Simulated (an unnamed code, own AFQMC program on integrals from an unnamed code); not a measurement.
# The rhodium atom (quartet): quantum Monte Carlo beside coupled cluster, def2-TZVP, part 2 of 2

unnamed code, Gaussian basis, and an in-house AFQMC program on its integrals; all values are calculated; def2-TZVP, frozen cores.

## Step 9: B2PLYP (unrestricted)

in.yaml reads:

```yaml
crystal:
  periodic: [false, false, false]
  atoms:
    - {symbol: Rh, position_ang: [0.000000, 0.000000, 0.000000]}
basis:
  gaussian: {orbitals: def2-TZVP}
magnetization: {spin_polarized: true, initial_magnetization: 3}
hamiltonian: {xc: {name: B2PLYP}}
correlation: {electrons: outside_noble_gas}
```

Run with:

```
$ dft run in.yaml --threads 1 --pin off --events-out ev --progress --plain --max-ram 5120MiB --backend cpu
```

Standard output:

```text
Functional definition: B2PLYP
  name "B2PLYP"
  cite "Grimme, J. Chem. Phys. 124, 034108 (2006) doi:10.1063/1.2148954"
  cite "Becke, Phys. Rev. A 38, 3098 (1988) doi:10.1103/PhysRevA.38.3098"
  cite "Lee, Yang & Parr, Phys. Rev. B 37, 785 (1988) doi:10.1103/PhysRevB.37.785"
  parameter a = 0.53
  parameter c = 0.27
  exchange = (1 - a)*b88_x + a*exact_x
  correlation = (1 - c)*lyp_c + c*(mp2_os + mp2_ss)
261 factors; integrals over basis functions are off by at most 2.5e-4 eV
mean field evaluation 1: about -2997.9798 eV, gradient 2.1e1 eV
mean field evaluation 2: about -2997.9818 eV, gradient 2.0e1 eV
mean field evaluation 4: about -2999.3802 eV, gradient 1.0e0 eV
mean field evaluation 8: about -2999.4651 eV, gradient 2.9e-1 eV
mean field evaluation 16: about -2999.4789 eV, gradient 4.6e-3 eV
mean field evaluation 32: about -2999.0236 eV, gradient 4.3e0 eV
mean field -2999.47893648 eV, -110.2288177957 hartree, gradient 1.5e-6 eV, S^2 3.751270; 4 other end points of the search recorded, 0 dependent functions left out
4 core orbitals not correlated: weight in the atoms' cores, before any rotation towards them, 1.000 or more for the frozen orbitals, at most 0.000 for the correlated occupied ones
reference -2999.47903251 eV, -110.2288213247 hartree; 6, 3 occupied and 30, 33 virtual orbitals, 261 factors
second order -5.78772481 eV of doubles, -0.00000000 eV of singles
Total energy: -3001.04171821 eV, -110.2862489649 hartree
```

Wall time 1.5 s (1 thread of AMD EPYC 7R13 (Zen 3), shared host); peak memory 1.6 GiB.

From the report: ⟨S²⟩ of the determinant 3.751 (pure quartet: 3.75).

## Step 10: Phaseless AFQMC, CISD trial on UHF

It reads the integrals that the CCSD(T) run on this determinant wrote.

Run with:

```
$ afqmc ham --method phaseless --trial cisd --walkers 4000 --populations 20 --least-time 60 --time-step 0.005 --steps-per-block 50 --equilibration-blocks 28 --max-blocks 4000 --target-error 0.00011 --factor-cut 1e-05 --start spin_pure --seed 3696 --release-times 0.24,0.5,1,1.5 --release-step 0.02 --release-every 3 --taylor-order 6
```

Standard output:

```text
orbitals 36  electrons 6 3  factors 261 of 261
reference energy -109.74319336 Eh
CCSD correlation -0.18138002 Eh in 9 cycles, weight of the determinant in the CISD state 0.9452
energy of the start -109.924578 Eh
 block  time / (1/Eh)  mean weight  energy / Eh
     1     0.250  1.0004  -109.923870
     2     0.500  1.0001  -109.925168
     3     0.750  0.9998  -109.926246
     4     1.000  0.9997  -109.926858
     5     1.250  0.9999  -109.927534
     6     1.500  0.9999  -109.927482
     7     1.750  1.0000  -109.927594
     8     2.000  0.9998  -109.927866
     9     2.250  0.9999  -109.927574
    10     2.500  1.0001  -109.927902
    11     2.750  0.9998  -109.927907
    12     3.000  1.0001  -109.928175
    13     3.250  1.0001  -109.928345
    14     3.500  1.0001  -109.928580
    15     3.750  1.0001  -109.928209
    16     4.000  1.0004  -109.928161
    17     4.250  0.9999  -109.927997
    18     4.500  1.0002  -109.928301
    19     4.750  0.9999  -109.928691
    20     5.000  0.9999  -109.928406
    21     5.250  0.9995  -109.928742
    22     5.500  0.9999  -109.928981
    23     5.750  1.0001  -109.928348
    24     6.000  0.9996  -109.928731
    25     6.250  0.9997  -109.928827
    26     6.500  1.0002  -109.928382
    27     6.750  1.0000  -109.928334
    28     7.000  0.9998  -109.928328
    29     7.250  1.0000  -109.928713
    30     7.500  0.9999  -109.928673
    31     7.750  0.9999  -109.928403
    32     8.000  1.0000  -109.928600
    33     8.250  0.9998  -109.928484
    34     8.500  1.0000  -109.928639
    35     8.750  1.0002  -109.928491
    36     9.000  0.9997  -109.928484
    37     9.250  0.9999  -109.928429
    38     9.500  0.9999  -109.928441
    39     9.750  1.0000  -109.928467
    40    10.000  0.9999  -109.928869
    41    10.250  1.0000  -109.928300
    42    10.500  1.0001  -109.928140
    43    10.750  1.0000  -109.928334
    44    11.000  1.0000  -109.928664
    45    11.250  1.0004  -109.928629
    46    11.500  0.9999  -109.928273
    47    11.750  1.0000  -109.928620
    48    12.000  0.9999  -109.928281
    49    12.250  1.0001  -109.928245
    50    12.500  0.9998  -109.928715
    51    12.750  1.0000  -109.928641
    52    13.000  0.9999  -109.928660
    53    13.250  1.0000  -109.928846
    54    13.500  1.0000  -109.928476
    55    13.750  0.9997  -109.928160
    56    14.000  0.9998  -109.928673
    57    14.250  0.9997  -109.928885
    58    14.500  0.9995  -109.928402
    59    14.750  1.0001  -109.928408
    60    15.000  1.0000  -109.928349
    61    15.250  1.0006  -109.928416
    62    15.500  1.0002  -109.928405
    63    15.750  1.0000  -109.928139
    64    16.000  1.0002  -109.928132
    65    16.250  0.9998  -109.928304
    66    16.500  0.9996  -109.928190
    67    16.750  0.9999  -109.928421
    68    17.000  1.0001  -109.928035
    69    17.250  0.9998  -109.928198
    70    17.500  0.9999  -109.928175
    71    17.750  0.9997  -109.928443
    72    18.000  1.0007  -109.928347
    73    18.250  1.0003  -109.928469
    74    18.500  0.9998  -109.927584
    75    18.750  1.0002  -109.927679
    76    19.000  1.0000  -109.927772
    77    19.250  0.9996  -109.927786
    78    19.500  0.9997  -109.927572
error from the spread of 20 populations
released: time / (1/Eh)  energy / Eh  error  mean overlap
  0.24  -109.928542  0.000055  0.9985
  0.50  -109.928762  0.000183  0.9978
  1.00  -109.928661  0.000071  0.9960
  1.50  -109.928584  0.000062  0.9981
energy -109.928369 +/- 0.000042 Eh
```

Energy -2991.3033 ± 0.0011 eV. The run doesn't count as converged. Caveats: constraint bias not in the error; halves of the run differ.

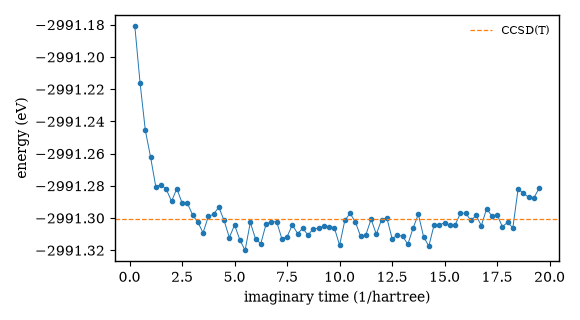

Block energies along the walk.

## Step 11: Phaseless AFQMC, single-determinant trial on UHF

It reads the integrals that the CCSD(T) run on this determinant wrote.

Run with:

```
$ afqmc ham --method phaseless --trial hf --walkers 4000 --populations 20 --least-time 40 --time-step 0.005 --steps-per-block 20 --equilibration-blocks 112 --max-blocks 4000 --target-error 0.00054 --factor-cut 1e-05 --start spin_pure --seed 1532 --taylor-order 6
```

Standard output:

```text
orbitals 36  electrons 6 3  factors 261 of 261
reference energy -109.74319336 Eh
CCSD correlation -0.18138002 Eh in 9 cycles, weight of the determinant in the CISD state 0.9452
energy of the start -109.743193 Eh
 block  time / (1/Eh)  mean weight  energy / Eh
     1     0.100  1.0013  -109.808290
     2     0.200  1.0017  -109.848788
     3     0.300  1.0016  -109.872193
     4     0.400  1.0014  -109.888670
     5     0.500  1.0011  -109.901452
     6     0.600  1.0008  -109.910049
     7     0.700  1.0005  -109.913611
     8     0.800  1.0004  -109.913650
     9     0.900  1.0000  -109.914204
    10     1.000  1.0003  -109.915883
    13     1.300  1.0004  -109.921893
    17     1.700  0.9999  -109.923222
    21     2.100  1.0000  -109.924957
    25     2.500  0.9999  -109.926452
    29     2.900  1.0000  -109.926944
    33     3.300  0.9999  -109.924739
    37     3.700  0.9997  -109.926895
    41     4.100  1.0001  -109.927769
    45     4.500  1.0002  -109.927236
    49     4.900  1.0002  -109.929190
    53     5.300  1.0002  -109.924792
    57     5.700  1.0000  -109.929707
    61     6.100  1.0000  -109.932427
    65     6.500  0.9993  -109.926305
    69     6.900  1.0003  -109.929045
    73     7.300  1.0002  -109.928513
    77     7.700  0.9998  -109.930055
    81     8.100  1.0000  -109.927588
    85     8.500  0.9997  -109.931659
    89     8.900  1.0001  -109.930520
    93     9.300  1.0001  -109.932074
    97     9.700  0.9998  -109.926895
   101    10.100  0.9998  -109.931791
   105    10.500  0.9999  -109.925929
   109    10.900  0.9995  -109.928610
   113    11.300  0.9999  -109.923167
   117    11.700  1.0000  -109.923950
   121    12.100  1.0000  -109.928155
   125    12.500  1.0002  -109.935026
   129    12.900  0.9991  -109.928945
   133    13.300  1.0000  -109.927592
   137    13.700  1.0003  -109.931823
   141    14.100  1.0002  -109.928982
   145    14.500  0.9999  -109.927658
   149    14.900  0.9998  -109.929406
   153    15.300  1.0005  -109.930136
   157    15.700  1.0002  -109.932780
   161    16.100  1.0003  -109.932670
   165    16.500  1.0001  -109.929731
   169    16.900  1.0005  -109.928910
   173    17.300  1.0000  -109.929170
   177    17.700  1.0002  -109.931663
   181    18.100  0.9994  -109.926835
   185    18.500  1.0001  -109.928391
   189    18.900  1.0002  -109.923641
error from the spread of 20 populations
energy -109.928785 +/- 0.000512 Eh
```

Hardware: 1 × NVIDIA H100 80GB HBM3 with 2 threads of AMD EPYC 7R13 (Zen 3), shared host.

Energy -2991.3146 ± 0.0139 eV. Caveats: constraint bias not in the error.

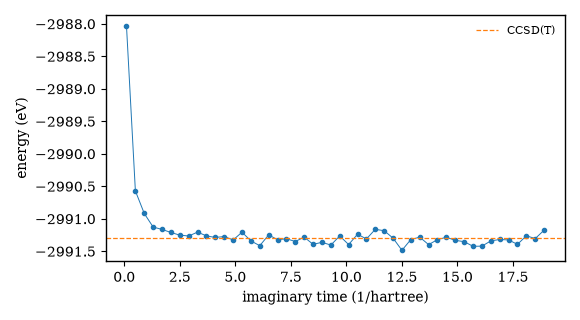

Block energies along the walk.

## Step 12: Free-projection AFQMC, CISD trial on UHF

It reads the integrals that the CCSD(T) run on this determinant wrote.

Run with:

```
$ afqmc ham --method free --trial cisd --walkers 4000 --time-step 0.03 --max-blocks 4000 --target-error 0.00022 --factor-cut 1e-05 --seed 5183 --times 0,0.3,0.6,1.2,1.8,2.4,3.6,4.8,6 --taylor-order 8
```

Standard output:

```text
orbitals 36  electrons 6 3  factors 261 of 261
reference energy -109.74319336 Eh
CCSD correlation -0.18138002 Eh in 9 cycles, weight of the determinant in the CISD state 0.9452
repeat  energy at the last time / Eh  error
    10  -109.928851  0.000108
    20  -109.928652  0.000086
    30  -109.928665  0.000069
time / (1/Eh)  energy / Eh  error  mean overlap
  0.00  -109.924597  0.000017  1.0581
  0.30  -109.927069  0.000025  1.0580
  0.60  -109.927823  0.000020  1.0586
  1.20  -109.928327  0.000027  1.0575
  1.80  -109.928494  0.000022  1.0569
  2.40  -109.928588  0.000028  1.0539
  3.60  -109.928621  0.000039  1.0518
  4.80  -109.928688  0.000053  1.0524
  6.00  -109.928674  0.000068  1.0674
energy -109.928674 +/- 0.000068 Eh
```

Hardware: 1 × NVIDIA H100 80GB HBM3 with 2 threads of AMD EPYC 7R13 (Zen 3), shared host.

Energy -2991.3116 ± 0.0018 eV. Caveats: remainder of the start not in the error.

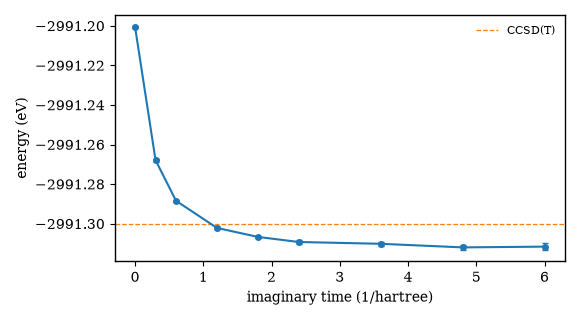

Energy against projection time, with error bars.

## Step 13: AFQMC on the ladder

On the UHF determinant, counted from CCSDT(Q) (a yardstick, not exact):

| level | energy (eV) | from CCSDT(Q) (meV) | statistical error (meV) |
| --- | --- | --- | --- |
| HF | -2986.2644 | +5048.1 |  |
| MP2 | -2991.1433 | +169.2 |  |
| CCSD | -2991.2000 | +112.5 |  |
| CCSD(T) | -2991.3004 | +12.1 |  |
| CCSDT(Q) | -2991.3125 | 0.0 |  |
| Phaseless AFQMC, single-determinant trial, step 0.005, 4000 walkers | -2991.3146 | -2.1 | 13.9 |
| Free-projection AFQMC, CISD trial, step 0.03, 4000 walkers | -2991.3116 | +0.9 | 1.8 |

The functionals' totals stand on their own zeros and serve differences with other points: PBE -3006.908 eV; r2SCAN -3007.508 eV; PBE0 -3006.288 eV; B3LYP -3007.722 eV; wB97M-V -3004.136 eV; B2PLYP -3001.042 eV.

## Step 14: Results

The summary covers parts 1 to 2.

| quantity | value |
| --- | --- |
| CCSD(T) on UHF from CCSDT(Q) | +12.1 meV |
| Phaseless AFQMC, single-determinant trial on UHF from CCSDT(Q) | -2.1 ± 13.9 meV |
| Free-projection AFQMC, CISD trial on UHF from CCSDT(Q) | +0.9 ± 1.8 meV |

What this shows: Free projection has no constraint; at the last time it gives +0.9 ± 1.8 meV, and from a start that isn't spin pure other spins can mix in. Error bars are statistical and leave out the constraint, the time step and what remains of the start. Rh carries a core potential, and spin-orbit coupling is left out.
